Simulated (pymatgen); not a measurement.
# Powder pattern of BaCo₂As₂

BaCo₂As₂ (space group I4/mmm, No. 139), a = 4.002 Å and c = 12.391 Å (computed by DFT). This is a computed pattern, not a measured one: kinematic X-ray intensities for Ag Kα radiation (0.5609 Å) from 2° to 25°, with B factors of 0.8 to 1.6 Å² and neutral spherical atoms. Lines under 0.5 % of the strongest are left out.

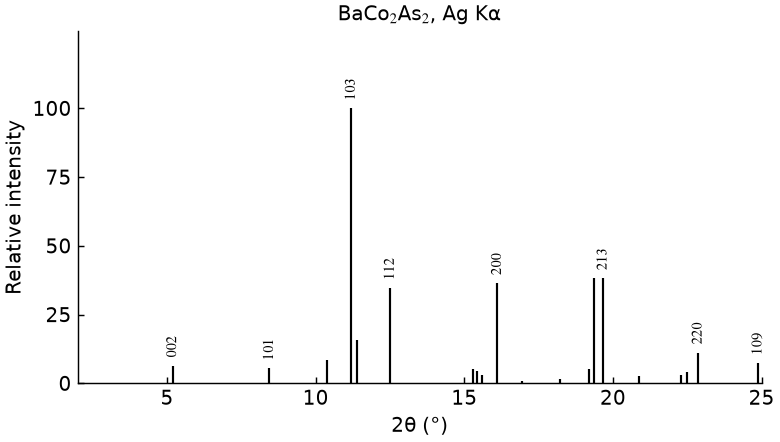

The strongest line is (103) at 2θ = 11.20°, which by Bragg's law belongs to a spacing of 2.874 Å. The next strongest, (213) at 19.67°, reaches 38 % of it. The first line, (002) at 5.19°, comes from the widest-spaced planes that reflect noticeably, 6.196 Å apart. No line with an odd h + k + l appears, since the cell is body-centred.

The run (pymatgen, X-ray powder pattern, BaCo2As2) took 1.4 s on 1 thread of Arm Neoverse V2, shared host.
